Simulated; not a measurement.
**Bands, cutoff and cost in G0W0 for InSe (layers cut from the bulk crystal)**

Aim: see how the G0W0 gap of InSe (layers cut from the bulk crystal) on PBE moves with empty bands and screening cutoff, and what each rung costs.

Calculated with an electronic-structure code; G0W0 on PBE, plane waves, PAW.

**1. The structure**

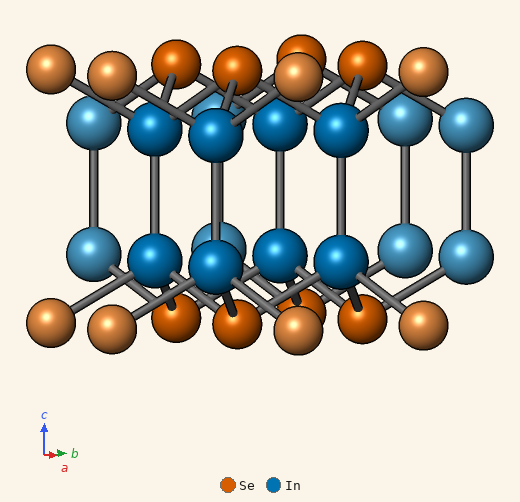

The starting structure, seen from the side, with the c axis up (selenium orange, indium blue). 2×2×1 cells are drawn. Some periodic images of atoms are drawn too.

The cell holds 4 atoms: 2 Se and 2 In. Cell: a = 4.028 Å, b = 4.028 Å, c = 34.000 Å, α = 90.0°, β = 90.0°, γ = 120.0°. It derives from InSe. Vacuum lies along c.

The structure was relaxed with PBE-D3(BJ). The runs that relaxed it are not among those shown. The default PAW set here is soft_1. Its files were made with PBE. The Coulomb interaction is cut off across the vacuum.

**2. 127 empty bands, screening to 24 eV**

Now the one-shot GW correction: screening in the RPA, then the self-energy of the levels asked for.

input.yaml reads:

```yaml
crystal:
  lattice:
    - [4.0283038166, 0.0, 0.0]
    - [-2.0141519083, 3.4886134394, 0.0]
    - [0.0, 0.0, 34.0]
  atoms:
    - { symbol: Se, position: [0.3333333333, 0.6666666667, 0.4208363843] }
    - { symbol: In, position: [0.6666666667, 0.3333333333, 0.4589065086] }
    - { symbol: In, position: [0.6666666667, 0.3333333333, 0.5410934914] }
    - { symbol: Se, position: [0.3333333333, 0.6666666667, 0.5791636157] }
  periodic: [true, true, false]
kpoints:
  mp_grid: { grid: [6, 6, 1] }
hamiltonian:
  xc: pbe
  pseudopotentials: { kind: paw, paw: { folder: "./paw" } }
scf:
  occupations: { method: fixed }
gw:
  n_empty_bands: 127
  ecut_chi: 24.0
  qp_bands: [v2, c2]
  qp_kpoints: band_edges
  screening: { model: contour_deformation }
```

Started as:

```
$ dft run input.yaml --threads 3 --pin off --max-ram 92160MiB --backend cuda --events-out ev --progress --plain --runs-dir out --devices 1 --max-vram 13GiB
```

Numbers of over 12 decimals in the logs are rounded to 6 here.

The log of the run:

```text
GPUs: using 1 of 1 available (devices: 1).
Engine: dft, x86_64-unknown-linux-gnu
Pseudopotentials: kind: paw
Pseudopotential: Se, paw, valence charge 16, recommended cutoff 420 eV (normal), <dir>
Pseudopotential: In, paw, valence charge 13, recommended cutoff 420 eV (normal), <dir>
Functional definition: PBE
  parameter kappa = 0.804
  parameter beta = 0.066725
  exchange = pbe_x(kappa = kappa, mu = beta*pi^2/3)
  correlation = pbe_c(beta = beta)
device memory: the entry about to start is reckoned to put 4.3 GiB on a device that reports 57.1 GiB free (of which the cap on the GPU budget leaves the run 13.0 GiB)
GPU FFT provider: cuFFT
GPU libraries: cuBLAS 13.8.2, cuFFT 12.4.0, cuSOLVER 12.3.4
Crystal: 4 atoms, lattice volume = 477.809 Å³
Basis set: ecut = 420 eV, 9353 PW (Γ)
Bands: 35, of which v1, the nominal top of the filled ones, is band 29 counted from 1 (28 counted from 0)
Symmetry: 12 space group operations
Space group: P-6m2 (ITA 187), of the structure as read, at distance tolerance 7.8e-5 Å
k-points: 7 of 36 (time reversal used)
Non-local potential: Se, projectors of the file, l = 0: 2, l = 1: 2, l = 2: 3, l = 3: 1
Non-local potential: In, projectors of the file, l = 0: 2, l = 1: 2, l = 2: 2, l = 3: 1
PAW form: soft (Blöchl's): semilocal exchange-correlation on the pseudo side does not see the compensation charge
PAW one-centre angular grid: Se, 590 points (default); XC on 64 Gauss nodes
PAW one-centre angular grid: In, 590 points (default); XC on 64 Gauss nodes
Initial density: superposition of atomic densities (neutral atoms: chi_scale 0, normalization atom)
Initial wavefunctions: pseudopotential atomic-orbital guess
GPU buffer pool allocated for 174960 grid points (all kernels)
GPU transforms: local potential and band sums: pruned to the plane-wave sphere, on 27×27×225
Functional: x = pbe(κ = 0.804, μ = 0.219515), c = pbe(β = 0.066725)
SCF iter   1: F=—  HF=-22136.543488 eV  |F-HF|=—  |Δ(HF+E_count)|=         —  Δρ=1.45e-2  dr2=1.99e0  ethr=3.10e-3  ⟨swp⟩=6.7  Hψ=1002  notcnv=0  defer=28
preconditioner: auto → Resta (q_TF=auto, 1.920 Å⁻¹)  ε∞=1.6  [insulator: Δε(μ)=1.709 eV  Ē_g=13.578 eV  n_scr=62 (ndim 8)  ℏωp=10.5 eV  f_vac=0.731  ε∞_Penn≈1.6  vacuum switching on, ρ_ref=1.3e-2 e/Å³]
SCF iter   2: F=—  HF=-22136.185367 eV  |F-HF|=—  |Δ(HF+E_count)|=   3.58e-1  Δρ=7.78e-3  dr2=7.55e-1  ethr=3.10e-3  ⟨swp⟩=4.4  Hψ=520  notcnv=0  defer=28
SCF iter   3: F=—  HF=-22136.086067 eV  |F-HF|=—  |Δ(HF+E_count)|=   9.93e-2  Δρ=4.48e-3  dr2=1.40e-1  ethr=1.30e-3  ⟨swp⟩=3.7  Hψ=391  notcnv=0  defer=28
SCF iter   4: F=—  HF=-22136.078877 eV  |F-HF|=—  |Δ(HF+E_count)|=   7.19e-3  Δρ=1.86e-3  dr2=2.18e-2  ethr=2.41e-4  ⟨swp⟩=3.0  Hψ=363  notcnv=0  defer=28
SCF iter   5: F=—  HF=-22136.076862 eV  |F-HF|=—  |Δ(HF+E_count)|=   2.02e-3  Δρ=4.29e-4  dr2=7.79e-4  ethr=3.76e-5  ⟨swp⟩=3.1  Hψ=404  notcnv=0  defer=28
SCF iter   6: F=—  HF=-22136.077102 eV  |F-HF|=—  |Δ(HF+E_count)|=   2.40e-4  Δρ=9.74e-5  dr2=3.77e-5  ethr=1.34e-6  ⟨swp⟩=3.1  Hψ=521  notcnv=0  defer=28
SCF iter   7: F=—  HF=-22136.077132 eV  |F-HF|=—  |Δ(HF+E_count)|=   3.06e-5  Δρ=3.24e-5  dr2=3.80e-6  ethr=6.50e-8  ⟨swp⟩=3.0  Hψ=485  notcnv=0  defer=28
SCF iter   8: F=—  HF=-22136.077138 eV  |F-HF|=—  |Δ(HF+E_count)|=   5.56e-6  Δρ=6.57e-6  dr2=2.59e-7  ethr=6.55e-9  ⟨swp⟩=2.9  Hψ=411  notcnv=0  defer=28
SCF iter   9: F=-22136.077138 eV  HF=-22136.077138 eV  |F-HF|=1.18e-9  |Δ(HF+E_count)|=   2.25e-8  Δρ=1.60e-6  dr2=1.55e-8  ethr=1.72e-10  ⟨swp⟩=18.6  Hψ=1330  notcnv=0
SCF 1 converged in 9 iterations: F = -22136.077138 eV  dr2 = 1.55e-8
  greatest PAW one-centre occupation: 1.000 electrons in one spin orbital (limit 2), on the Se atom at site 3 (counted from 0), in its partial waves of l = 2
device memory: the entry about to start is reckoned to put 5.8 GiB (of the 5.8 GiB reckoned in all, the device holds 0.1 GiB already) on a device that reports 56.5 GiB free (of which the cap on the GPU budget leaves the run 12.9 GiB)
NSCF: frozen V_eff on 7 k-points
the band table was solved once the SCF had ended and its energy, with any forces and stress, was formed, with the checks that follow a solve (1304 applications of the Hamiltonian). They found nothing against the state; the energy, forces and stress were not computed again (output.eigenvalues in the input reference)
device memory: the entry about to start is reckoned to put 4.8 GiB on a device that reports 55.0 GiB free (of which the cap on the GPU budget leaves the run 13.0 GiB)
NSCF: frozen V_eff on 7 k-points
G₀W₀ screening: q 1/7
[... further progress lines ...]
SCF converged after 9 iterations
Free energy (F): -22136.077138 eV
Harris-Foulkes:  -22136.077138 eV  (|F-HF|=1.18e-9)
Internal energy: -22136.077138 eV  (E = F + TS)
E sigma→0 (E₀):  -22136.077138 eV
Fermi energy:    -5.989945 eV
--- Per-component energies (eV) ---
  E_band       = -1634.476763
  E_kinetic    = 657.162929
  E_local      = -136197.253307  (includes V_loc(G=0)·N_el)
  E_nonlocal   = -54.362648
  E_hartree    = 67624.888013
  E_xc         = -455.128220
  E_vxc        = -358.158423  (∫ρ·V_xc dr)
  E_paw        = -12679.379173  (= ΣΔE_a)
  E_vpaw       = -931.650821  (= ΣTr[D̂ρ^β])
  E_aug_tail   = -0.000450  (compensation charges beyond the density's cutoff)
  E_ewald      = 58967.995719
  E_smearing   = -0.000000  (= −TS)
  E_closure    = -0.000000  (closes the sum)
  Σ components = -22136.077138   (vs F -22136.077138, Δ=0.00e0)
--- Band table (eV; the first three rows and the last of 7) ---
  k-point 0: bands = [... 25 lower, -6.4381, -6.3645, -6.3645, -6.0585, -4.3655, -3.1481, -0.9146 (-0.9146°), -0.9146 (-0.9146°), ... 2 higher]
  k-point 1: bands = [... 25 lower, -7.3830, -6.7432, -6.6353, -5.9899, -3.4512, -2.4828, -1.5790 (-1.5790°), -0.7131 (-0.7131°), ... 2 higher]
  k-point 2: bands = [... 25 lower, -7.6800, -7.2545, -7.0965, -6.3293, -3.4730, -3.3496, -1.4471, -1.1608, ... 2 higher]
  k-point 6: bands = [... 25 lower, -8.7164, -7.7046, -7.2467, -7.0579, -3.4144, -2.8805, -1.9435, -0.9340, ... 2 higher]
  ° read free of the cell's end (the report's vacuum.weakly_bound_levels)
--- G₀W₀: contour deformation, 6 samples at zero and on the imaginary axis and 2 off it, 36 q-points, 127 empty bands' worth ---
  eigenvalues of the whole cell's RPA ε∞ on this k-mesh (on a slab, of 1 + 4πα/V) = 1.2071, 2.7770, 2.7770; static W/v taken at q = 0 is 0.539425
  gw.qp_kpoints: band_edges: 6 of 7 stored k-points solved, in 1 pass; an edge of the gap read off the rows below is read off those points alone
    valence top: of the k-points left out ik 5 came nearest to being solved in a further pass, in band 29 (counted from 1, as in the quasiparticle table): it holds the edge there only if its correction is more favourable than any solved in that band by at least 0.684 eV; those differ by 0.104 eV
    conduction bottom: of the k-points left out ik 5 came nearest to being solved in a further pass, in band 30 (counted from 1, as in the quasiparticle table): it holds the edge there only if its correction is more favourable than any solved in that band by at least 0.755 eV; those differ by 0.719 eV
    ik  band        ε_KS         Σx   Σc(E_QP)       V_xc       Z   E_QP_lin       E_QP  E_QP is
     0    28     -6.3645   -17.9251     2.1688   -15.6233  0.7471    -6.4979    -6.4975  root
     0    29     -6.0585   -15.2852     1.7173   -13.3027  0.7508    -6.3255    -6.3237  root
     0    30     -4.3655    -9.9168    -2.3559   -13.2535  0.7804    -3.3614    -3.3847  root
     0    31     -3.1481    -8.1370    -2.9869   -12.1132  0.7819    -2.1300    -2.1589  root
     1    28     -6.6353   -17.7103     2.2349   -15.3027  0.7435    -6.8088    -6.8080  root
     1    29     -5.9899   -15.5605     1.7432   -13.5883  0.7526    -6.2203    -6.2190  root
     1    30     -3.4512   -10.6603    -2.5344   -14.3525  0.7697    -2.2519    -2.2933  root
     1    31     -2.4828    -7.4190    -3.1352   -11.5024  0.7722    -1.5108    -1.5347  root
     2    28     -7.0965   -17.4332     2.3724   -14.8292  0.7366    -7.3298    -7.3281  root
     2    29     -6.3293   -15.5905     1.7911   -13.5786  0.7507    -6.5514    -6.5501  root
     2    30     -3.4730    -7.1593    -2.8397   -10.7138  0.7782    -2.7450    -2.7583  root
     2    31     -3.3496   -10.1769    -2.7254   -14.1064  0.7701    -2.0985    -2.1455  root
     3    28     -7.2987   -17.3289     2.4349   -14.6404  0.7334    -7.5543    -7.5523  root
     3    29     -6.9119   -14.9369     1.8431   -12.7868  0.7455    -7.2216    -7.2189  root
     3    30     -3.6650    -9.8343    -2.6590   -13.6500  0.7748    -2.4685    -2.5082  root
     3    31     -3.6580    -7.8410    -2.6949   -11.2222  0.7754    -2.9599    -2.9718  root
     4    28     -7.3279   -17.0697     2.3667   -14.4376  0.7323    -7.5956    -7.5933  root
     4    29     -6.1156   -15.7926     1.7886   -13.8013  0.7522    -6.3192    -6.3182  root
     4    30     -2.9342   -11.0202    -2.7815   -15.1056  0.7612    -1.5670    -1.6303  root
     4    31     -2.6516    -7.5513    -2.9794   -11.3389  0.7689    -1.8229    -1.8435  root
     6    28     -7.2467   -16.8304     2.5953   -13.9286  0.7171    -7.5570    -7.5531  root
     6    29     -7.0579   -14.8617     1.8042   -12.7882  0.7517    -7.3291    -7.3272  root
     6    30     -3.4144    -6.9348    -2.7880   -10.3081  0.7745    -2.8205    -2.8291  root
     6    31     -2.8805   -10.4005    -2.8797   -14.5839  0.7655    -1.5148    -1.5768  root
```

Elapsed: 31 s, on 1 × NVIDIA H100 80GB HBM3 (shared by 6 runs) with 3 threads of AMD EPYC 7R13 (Zen 3), shared host; peak memory 1.3 GiB; 16 s of CPU time.

In the SCF lines HF is the Harris–Foulkes energy and dr2 the Hartree energy of the density residual, in eV; the loop may stop once dr2 is under the threshold and the program's other checks hold. Hψ counts applications of the Hamiltonian.

Numbers from this step:

* bands summed: 156
* plane waves in the screening matrix: 141
* q-points in the mesh: 36
* G0W0 gap on the mesh: 2.834 eV
* k of the valence top: 0, 0.1667, 0
* k of the conduction bottom: 0, 0, 0
* starting gap on the mesh: 1.624 eV
* Z at the valence top: 0.7526
* Z at the conduction bottom: 0.7804
* least direct G0W0 gap on the computed points: 2.939 eV

The gap on the mesh goes from 1.62 eV to 2.83 eV, a correction of +1.21 eV. Between the two edge states, bare exchange in place of the xc potential would open the gap by 5.31 eV, and correlation takes back 4.10 eV.

**3. 360 empty bands, screening to 48 eV**

Bands and screening cutoff are moved together, since each hides the error of the other.

input.yaml: that of step 2 with these lines changed.

```diff
@@ -19,4 +19,4 @@
 gw:
-  n_empty_bands: 127
-  ecut_chi: 24.0
+  n_empty_bands: 360
+  ecut_chi: 48.0
   qp_bands: [v2, c2]
```

The log of the run:

```text
GPUs: using 1 of 1 available (devices: 1).
[...]
GPU FFT provider: cuFFT
GPU libraries: cuBLAS 13.8.2, cuFFT 12.4.0, cuSOLVER 12.3.4
Crystal: 4 atoms, lattice volume = 477.809 Å³
Basis set: ecut = 420 eV, 9353 PW (Γ)
Bands: 35, of which v1, the nominal top of the filled ones, is band 29 counted from 1 (28 counted from 0)
Symmetry: 12 space group operations
[...]
k-points: 7 of 36 (time reversal used)
[...]
GPU buffer pool allocated for 174960 grid points (all kernels)
[...]
SCF iter   1: F=—  HF=-22136.543488 eV  |F-HF|=—  |Δ(HF+E_count)|=         —  Δρ=1.45e-2  dr2=1.99e0  ethr=3.10e-3  ⟨swp⟩=6.7  Hψ=1002  notcnv=0  defer=28
[...]
SCF iter   9: F=-22136.077138 eV  HF=-22136.077138 eV  |F-HF|=1.18e-9  |Δ(HF+E_count)|=   2.25e-8  Δρ=1.60e-6  dr2=1.55e-8  ethr=1.72e-10  ⟨swp⟩=18.6  Hψ=1330  notcnv=0
SCF 1 converged in 9 iterations: F = -22136.077138 eV  dr2 = 1.55e-8
[...]
NSCF: frozen V_eff on 7 k-points
[...]
G₀W₀ screening: q 1/7
[... further progress lines ...]
SCF converged after 9 iterations
Free energy (F): -22136.077138 eV
[...]
Internal energy: -22136.077138 eV  (E = F + TS)
E sigma→0 (E₀):  -22136.077138 eV
Fermi energy:    -5.989945 eV
[...]
--- Band table (eV; the first three rows and the last of 7) ---
  k-point 0: bands = [... 25 lower, -6.4381, -6.3645, -6.3645, -6.0585, -4.3655, -3.1481, -0.9146 (-0.9146°), -0.9146 (-0.9146°), ... 2 higher]
  k-point 1: bands = [... 25 lower, -7.3830, -6.7432, -6.6353, -5.9899, -3.4512, -2.4828, -1.5790 (-1.5790°), -0.7131 (-0.7131°), ... 2 higher]
  k-point 2: bands = [... 25 lower, -7.6800, -7.2545, -7.0965, -6.3293, -3.4730, -3.3496, -1.4471, -1.1608, ... 2 higher]
  k-point 6: bands = [... 25 lower, -8.7164, -7.7046, -7.2467, -7.0579, -3.4144, -2.8805, -1.9435, -0.9340, ... 2 higher]
  ° read free of the cell's end (the report's vacuum.weakly_bound_levels)
[...]
0    28     -6.3645   -17.9251     1.8913   -15.6233  0.7405    -6.7794    -6.7749  root
     0    29     -6.0585   -15.2852     1.4619   -13.3027  0.7448    -6.5863    -6.5791  root
     0    30     -4.3655    -9.9168    -2.6523   -13.2535  0.7745    -3.6716    -3.6811  root
     0    31     -3.1481    -8.1370    -3.2844   -12.1132  0.7783    -2.4477    -2.4564  root
     1    28     -6.6353   -17.7103     1.9631   -15.3027  0.7374    -7.0854    -7.0798  root
     1    29     -5.9899   -15.5605     1.4631   -13.5883  0.7466    -6.5057    -6.4991  root
     1    30     -3.4512   -10.6603    -2.8796   -14.3525  0.7638    -2.6219    -2.6385  root
     1    31     -2.4828    -7.4190    -3.4375   -11.5024  0.7696    -1.8242    -1.8369  root
[...]
6    28     -7.2467   -16.8304     2.3577   -13.9286  0.7115    -7.8027    -7.7908  root
     6    29     -7.0579   -14.8617     1.4818   -12.7882  0.7482    -7.6594    -7.6496  root
     6    30     -3.4144    -6.9348    -2.9644   -10.3081  0.7740    -3.0016    -3.0055  root
     6    31     -2.8805   -10.4005    -3.2777   -14.5839  0.7611    -1.9512    -1.9748  root
```

The job ended after 44 s (1 × NVIDIA H100 80GB HBM3 (shared by 6 runs) with 3 threads; peak memory 1.8 GiB; 39 s of CPU time).

This step gave:

```
bands summed                                 : 389
plane waves in the screening matrix          : 351
q-points in the mesh                         : 36
G0W0 gap on the mesh                         : 2.818 eV
k of the valence top                         : 0, 0.1667, 0
k of the conduction bottom                   : 0, 0, 0
starting gap on the mesh                     : 1.624 eV
Z at the valence top                         : 0.7466
Z at the conduction bottom                   : 0.7745
least direct G0W0 gap on the computed points : 2.898 eV
```

Against the run with 6×6×1 mesh, 127 empty bands, screening to 24 eV, the gap moves by −0.016 eV.

**4. 776 empty bands, screening to 80 eV**

input.yaml: that of step 3 with these lines changed.

```diff
@@ -18,5 +18,6 @@
   occupations: { method: fixed }
+  convergence: { dr2_threshold: 1.0e-10 }
 gw:
-  n_empty_bands: 360
-  ecut_chi: 48.0
+  n_empty_bands: 776
+  ecut_chi: 80.0
   qp_bands: [v2, c2]
```

The log of the run:

```text
GPUs: using 1 of 1 available (devices: 1).
[...]
GPU FFT provider: cuFFT
GPU libraries: cuBLAS 13.8.2, cuFFT 12.4.0, cuSOLVER 12.3.4
Crystal: 4 atoms, lattice volume = 477.809 Å³
Basis set: ecut = 420 eV, 9353 PW (Γ)
Bands: 35, of which v1, the nominal top of the filled ones, is band 29 counted from 1 (28 counted from 0)
Symmetry: 12 space group operations
[...]
k-points: 7 of 36 (time reversal used)
[...]
1    31     -2.4829    -7.4189    -3.6081   -11.5023  0.7685    -2.0013    -2.0076  root
[...]
6    28     -7.2468   -16.8304     2.1565   -13.9286  0.7078    -8.0163    -7.9921  root
     6    29     -7.0580   -14.8617     1.2744   -12.7882  0.7465    -7.8762    -7.8571  root
     6    30     -3.4144    -6.9349    -3.0815   -10.3081  0.7731    -3.1209    -3.1227  root
     6    31     -2.8805   -10.4005    -3.5382   -14.5839  0.7587    -2.2248    -2.2354  root
[key lines of the parts left out:]
SCF converged after 11 iterations
Free energy (F): -22136.077138 eV
Fermi energy:    -5.989989 eV
```

Wall time 53 s (1 × NVIDIA H100 80GB HBM3 (shared by 6 runs) with 3 threads); peak memory 2.9 GiB.

This step gave:

```yaml
bands_summed: 805
plane_waves_in_the_screening_matrix: 727
g0w0_gap_on_the_mesh: 2.831 eV
k_of_the_valence_top: 0, 0.1667, 0
k_of_the_conduction_bottom: 0, 0, 0
starting_gap_on_the_mesh: 1.625 eV
least_direct_g0w0_gap_on_the_computed_points: 2.899 eV
```

Against the run with 6×6×1 mesh, 360 empty bands, screening to 48 eV, the gap moves by +0.013 eV.

**5. 1426 empty bands, screening to 120 eV**

input.yaml: that of step 4 with these lines changed.

```diff
@@ -18,6 +18,5 @@
   occupations: { method: fixed }
-  convergence: { dr2_threshold: 1.0e-10 }
 gw:
-  n_empty_bands: 776
-  ecut_chi: 80.0
+  n_empty_bands: 1426
+  ecut_chi: 120.0
   qp_bands: [v2, c2]
```

The log of the run:

```text
GPUs: using 1 of 1 available (devices: 1).
[...]
GPU FFT provider: cuFFT
GPU libraries: cuBLAS 13.8.2, cuFFT 12.4.0, cuSOLVER 12.3.4
Crystal: 4 atoms, lattice volume = 477.809 Å³
Basis set: ecut = 420 eV, 9353 PW (Γ)
Bands: 35, of which v1, the nominal top of the filled ones, is band 29 counted from 1 (28 counted from 0)
Symmetry: 12 space group operations
[...]
k-points: 7 of 36 (time reversal used)
[...]
1    31     -2.4828    -7.4190    -3.7097   -11.5024  0.7682    -2.1055    -2.1091  root
[...]
6    28     -7.2467   -16.8304     2.0229   -13.9286  0.7066    -8.1614    -8.1256  root
     6    29     -7.0579   -14.8617     1.1524   -12.7882  0.7459    -8.0055    -7.9790  root
     6    30     -3.4144    -6.9348    -3.1586   -10.3081  0.7727    -3.1987    -3.1997  root
     6    31     -2.8805   -10.4005    -3.7090   -14.5839  0.7576    -2.4007    -2.4061  root
[key lines of the parts left out:]
SCF converged after 9 iterations
Free energy (F): -22136.077138 eV
Fermi energy:    -5.989945 eV
```

It took 87 s on 1 × NVIDIA H100 80GB HBM3 (shared by 6 runs) with 3 threads; peak memory 5.4 GiB.

This step gave:

```
bands summed                                 : 1455
plane waves in the screening matrix          : 1489
G0W0 gap on the mesh                         : 2.820 eV
k of the valence top                         : 0, 0.1667, 0
k of the conduction bottom                   : 0, 0, 0
starting gap on the mesh                     : 1.624 eV
least direct G0W0 gap on the computed points : 2.882 eV
```

Against the run with 6×6×1 mesh, 776 empty bands, screening to 80 eV, the gap moves by −0.012 eV.

(Part 1 of 2 ends here.)

[Paths, hosts, dates, memory and timing lines, banners, echoed tables and standing remarks are left out of the program output.]

[Logs are printed without paths, hosts, clocks, repeated set-up lines and the standing remarks that a program may print on its own settings, such as how far it seeks lower states.]

[Runs of the session that timed out or met a known fault of the program may be left out.]

[Cells called generated may have been cut or substituted from an entry of the Crystallography Open Database or the Materials Project.]

[Hosts, paths, dates, database ids (printed as entryN), source tags and the programs' standing remarks are cut or masked in the printed files.]
